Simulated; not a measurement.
## Al₂O₃: single-point calculation

System: Al₂O₃ (P1, 10 atoms in the cell).
Method: DFT PBE, scalar-relativistic, plane waves, PAW, no spin polarisation.

The structure derives from a Materials Project entry. It belongs to a series of runs on one base structure; here: kmesh displaced: [4, 4, 4] Gamma-centred. Figures and captions count atoms from 1; the log counts them from 0 in places.

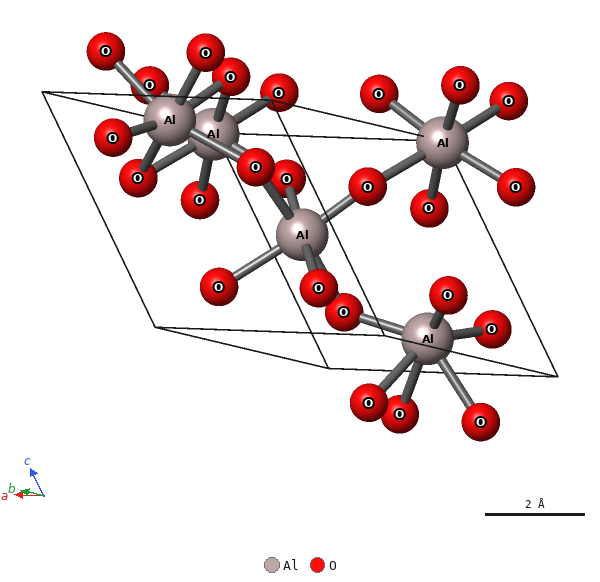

Figure 1. The input geometry (ball-and-stick view of the cell of the calculation, set on other vectors, seen at an oblique angle; bonded neighbours outside the cell are drawn too). An atom can appear more than once, as a periodic image.

Summary:

| quantity | value |
| --- | --- |
| outcome | converged |
| space group (tolerance 0.01 Å) | P1 (1) |
| electrons treated | 48 |
| free energy | −5566.5862 eV |
| Fermi energy | 9.159 eV |
| gap on the k-point mesh | 4.34 eV |
| pressure | 2.88 GPa |
| largest force (length of the vector) | 7.438 eV/Å |
| hardware | 2 threads of Intel Xeon @ 2.50GHz (Skylake/Cascade Lake), 189 GiB of memory available, shared host |
| wall time | 11 s (CPU time 21 s) |
| peak memory | 0.39 GiB |

Input:
```yaml
crystal:
  lattice:
    - [2.4729440716, 1.442964949, 4.5509801087]
    - [-2.4333819008, 1.4305858972, 4.5335562973]
    - [0.009060512, -2.7910140589, 4.5166539063]
  atoms:
    - { symbol: Al, position: [0.0183627227, 0.0007442038, -0.0101675889] }
    - { symbol: Al, position: [0.4522791368, 0.5234932733, 0.5182268711] }
    - { symbol: Al, position: [0.7008848302, 0.6970032615, 0.6589289363] }
    - { symbol: Al, position: [0.3209303344, 0.2787223079, 0.3048369796] }
    - { symbol: O, position: [0.3731556252, 0.1841557743, 0.706432818] }
    - { symbol: O, position: [0.8844373986, 0.2687204839, 0.6345498991] }
    - { symbol: O, position: [0.2880418728, 0.6147076133, 0.8952158825] }
    - { symbol: O, position: [0.7267825304, 0.3977947168, 0.1264829178] }
    - { symbol: O, position: [0.1134485715, 0.704437523, 0.3860236408] }
    - { symbol: O, position: [0.5772803563, 0.918517746, 0.2560324936] }
basis:
  ecutwfc: 420
kpoints:
  mp_grid: { grid: [4, 4, 4] }
hamiltonian:
  xc: pbe
scf:
  occupations: { method: gaussian, width: 0.02 }
output:
  forces: true
  stress: true
  eigenvalues: true
```

Launched with:
```bash
dft run input.yaml --threads 2 --pin off --max-ram 5120MiB --backend cpu --events-out ev --progress --plain --runs-dir out
```

Log:
```
Engine: dft, x86_64-unknown-linux-gnu
Pseudopotentials: kind: paw
Pseudopotential: Al, paw, valence charge 3, recommended cutoff 420 eV (normal), Al.paw
Pseudopotential: O, paw, valence charge 6, recommended cutoff 420 eV (normal), O.paw
Functional definition: PBE
  parameter kappa = 0.804
  parameter beta = 0.06672455060314922
  exchange = pbe_x(kappa = kappa, mu = beta*pi^2/3)
  correlation = pbe_c(beta = beta)
Crystal: 10 atoms, lattice volume = 94.038 Å³
Basis set: ecut = 420 eV, 1829 PW (Γ), exchange–correlation on 72×72×72 points (8 copies of the dense FFT grid, shifted against one another)
Bands: 34, of which v1, the nominal top of the filled ones, is band 24 counted from 1 (23 counted from 0)
Symmetry: 1 space group operations
Space group: P1 (ITA 1), of the structure as read, at distance tolerance 4.5e-5 Å
k-points: 36 of 64 (time reversal used)
Non-local potential: Al, projectors of the file, l = 0: 2, l = 1: 2, l = 2: 1
Non-local potential: O, projectors of the file, l = 0: 2, l = 1: 2, l = 2: 1
PAW form: soft (Blöchl's): semilocal exchange-correlation on the pseudo side does not see the compensation charge
PAW one-centre angular grid: Al, 110 points (default); XC on 64 Gauss nodes
PAW one-centre angular grid: O, 110 points (default); XC on 64 Gauss nodes
Initial density: superposition of atomic densities (neutral atoms: chi_scale 0, normalization atom), corrected by the library's trained network
Initial wavefunctions: pseudopotential atomic-orbital guess
Functional: x = pbe(κ = 0.804, μ = 0.2195149727645171), c = pbe(β = 0.06672455060314922)
SCF iter   1: F=—  HF=-5566.584489 eV  |F-HF|=—  |Δ(HF+E_count)|=         —  Δρ=2.39e-3  dr2=3.39e-3  ethr=1.77e-3  ⟨swp⟩=7.2  Hψ=6551  notcnv=0  defer=11
preconditioner: auto → Resta (q_TF=auto, 2.439 Å⁻¹)  ε∞=3.6  [insulator: Δε(μ)=4.370 eV  Ē_g=16.305 eV  σ=0.020 eV  W_gap=1.00  n_scr=20 (ndim 8)  ℏωp=26.5 eV  f_vac=0.004  D(μ)=0.00/eV (n_scr^D=0)  ε∞_Penn≈3.6]
SCF iter   2: F=—  HF=-5566.585573 eV  |F-HF|=—  |Δ(HF+E_count)|=   1.08e-3  Δρ=1.27e-3  dr2=8.00e-4  ethr=7.06e-6  ⟨swp⟩=2.1  Hψ=2538  notcnv=0  defer=135
SCF iter   3: F=—  HF=-5566.586128 eV  |F-HF|=—  |Δ(HF+E_count)|=   5.56e-4  Δρ=5.11e-4  dr2=2.11e-4  ethr=1.67e-6  ⟨swp⟩=2.0  Hψ=1858  notcnv=0  defer=99
automatic band count: iteration 3 solves 33 bands in place of 34: the levels show a gap, and the empty bands left out lie too high to hold charge; the band table lists the bands solved (type scf.n_extra_bands for more)
SCF iter   4: F=—  HF=-5566.586164 eV  |F-HF|=—  |Δ(HF+E_count)|=   3.62e-5  Δρ=1.13e-4  dr2=9.42e-6  ethr=4.40e-7  ⟨swp⟩=2.4  Hψ=1798  notcnv=0  defer=99
SCF iter   5: F=—  HF=-5566.586155 eV  |F-HF|=—  |Δ(HF+E_count)|=   9.33e-6  Δρ=4.09e-5  dr2=1.35e-6  ethr=1.96e-8  ⟨swp⟩=2.0  Hψ=1731  notcnv=0  defer=99
SCF iter   6: F=—  HF=-5566.586155 eV  |F-HF|=—  |Δ(HF+E_count)|=   1.65e-7  Δρ=2.30e-5  dr2=3.82e-7  ethr=2.81e-9  ⟨swp⟩=2.0  Hψ=1806  notcnv=0  defer=99
SCF iter   7: F=-5566.586155 eV  HF=-5566.586155 eV  |F-HF|=1.20e-8  |Δ(HF+E_count)|=   3.65e-8  Δρ=5.99e-6  dr2=2.85e-8  ethr=2.08e-10  ⟨swp⟩=9.2  Hψ=5619  notcnv=0
SCF 1 converged in 7 iterations: F = -5566.586155 eV  dr2 = 2.85e-8
  greatest PAW one-centre occupation: 0.864 electrons in one spin orbital (limit 2), on the O atom at site 9 (counted from 0), in its partial waves of l = 0
SCF converged after 7 iterations
Free energy (F): -5566.586155 eV
Harris-Foulkes:  -5566.586155 eV  (|F-HF|=1.20e-8)
Internal energy: -5566.586155 eV  (E = F + TS)
E sigma→0 (E₀):  -5566.586155 eV
Fermi energy:    9.158529 eV
--- Per-component energies (eV) ---
  E_band       = 10.245708
  E_kinetic    = 1175.856822
  E_local      = -2211.040197  (includes V_loc(G=0)·N_el)
  E_nonlocal   = 324.304509
  E_hartree    = 823.636196
  E_xc         = -611.434223
  E_vxc        = -694.085710  (∫ρ·V_xc dr)
  E_paw        = -2820.586400  (= ΣΔE_a)
  E_vpaw       = -232.077175  (= ΣTr[D̂ρ^β])
  E_aug_tail   = 0.015011  (compensation charges beyond the density's cutoff)
  E_ewald      = -2247.337874
  E_smearing   = -0.000000  (= −TS)
  E_closure    = 0.000000  (closes the sum)
  Σ components = -5566.586155   (vs F -5566.586155, Δ=0.00e0)
--- Forces (eV/Å), atoms counted from 1 ---
  atom   1  Al    -1.42207117    -0.10769121     1.46158622
  atom   2  Al     0.42399409     2.87524915     0.91675085
  atom   3  Al     0.62382567    -1.97087678     1.74839425
  atom   4  Al    -4.14149703     0.43708624     2.51161125
  atom   5  O      4.30605316    -4.17325002    -4.40027344
  atom   6  O     -0.13122411     1.87145556    -0.30441751
  atom   7  O     -0.24547615     0.91390546    -0.41726123
  atom   8  O     -0.27087613     1.14577823    -1.41482751
  atom   9  O     -2.69376920     0.59451887    -0.11413175
  atom  10  O      3.55097247    -1.58619091     0.01265605
  max |Σ_I F_I| component: 8.72e-5 eV/Å
--- Stress (GPa, compression-positive) ---
        4.955372      -2.727329      -2.393861
       -2.727342       2.887080       1.984876
       -2.393846       1.984863       0.808126
  P = ⅓ Tr σ = 2.8835 GPa (28.835 kbar)
--- Band table (eV; the first three rows and the last of 36) ---
  k-point 0: bands = ["-12.6567", "-10.8015", "-10.6752", "-10.0504", "-9.8068", "-8.8072", "-0.2247", "0.8846", "1.1935", "1.6032", "1.6165", "2.0841", "2.3329", "2.9961", "4.2240", "4.6219", "4.9464", "5.1103", "5.5040", "5.5531", "6.0532", "6.4283", "6.7715", "6.9864", "11.3298", "14.1341", "16.2047", "16.5135", "16.9861", "17.2277", "17.7696", "17.9099", "18.6825"]
  k-point 1: bands = ["-12.3897", "-10.9941", "-10.8103", "-10.0568", "-9.8327", "-8.8831", "-0.0991", "0.5919", "0.9877", "1.6854", "2.0393", "2.6282", "2.9029", "3.6383", "4.0321", "4.2812", "4.7311", "5.0430", "5.1131", "5.4972", "5.9356", "6.2175", "6.3789", "6.8196", "12.4806", "14.5872", "15.6203", "15.9767", "16.5740", "17.1039", "17.4370", "18.0654", "18.7721"]
  k-point 2: bands = ["-11.8057", "-11.5808", "-10.9023", "-9.9946", "-9.9000", "-8.9510", "0.0116", "0.3205", "1.6033", "1.8609", "2.0801", "2.9043", "3.3235", "3.4455", "3.9583", "4.3094", "4.5312", "4.7640", "4.9638", "5.5104", "5.7532", "6.1948", "6.3494", "6.5931", "13.8929", "14.5235", "14.9798", "15.5040", "16.5928", "16.8747", "17.2274", "17.5361", "18.2840"]
  k-point 35: bands = ["-12.2832", "-11.2693", "-10.7229", "-9.9947", "-9.8997", "-8.8589", "0.4205", "0.8789", "1.6836", "1.9403", "2.2536", "2.4196", "2.5067", "3.0417", "3.5535", "4.1781", "4.6438", "4.7967", "5.0061", "5.4259", "5.5325", "5.6450", "6.6188", "6.9772", "13.1857", "13.8762", "16.3843", "16.7032", "17.0242", "17.2382", "17.4269", "17.6418", "18.3822"]
```

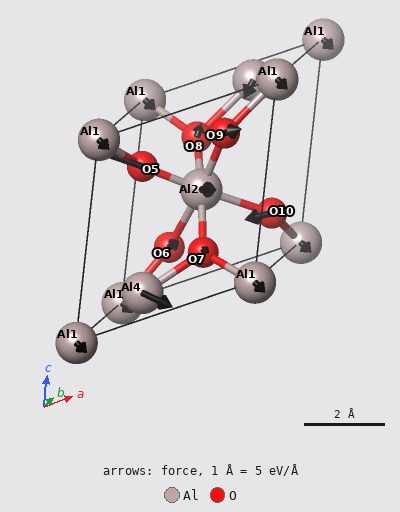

Figure 2. Forces on the atoms as black arrows (ball-and-stick view of the cell of the calculation, set on other vectors, seen slightly off an axis; atoms are numbered from 1 in the order of the input). The largest act on O5 (7.44 eV/Å); Al4 (4.86 eV/Å); O10 (3.89 eV/Å); Al2 (3.05 eV/Å), among others. The geometry is not a stationary point of this energy.

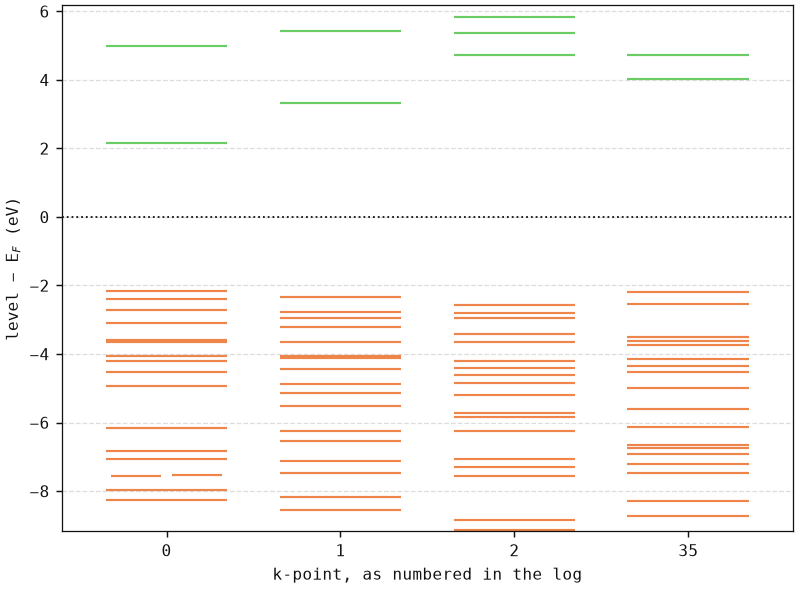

Figure 3. Kohn–Sham levels near the Fermi level (dotted) at the few k-points that the log prints; levels within 0.02 eV of each other stand side by side. Among these points the highest filled and lowest empty levels are 4.34 eV apart, which is the gap on the mesh.
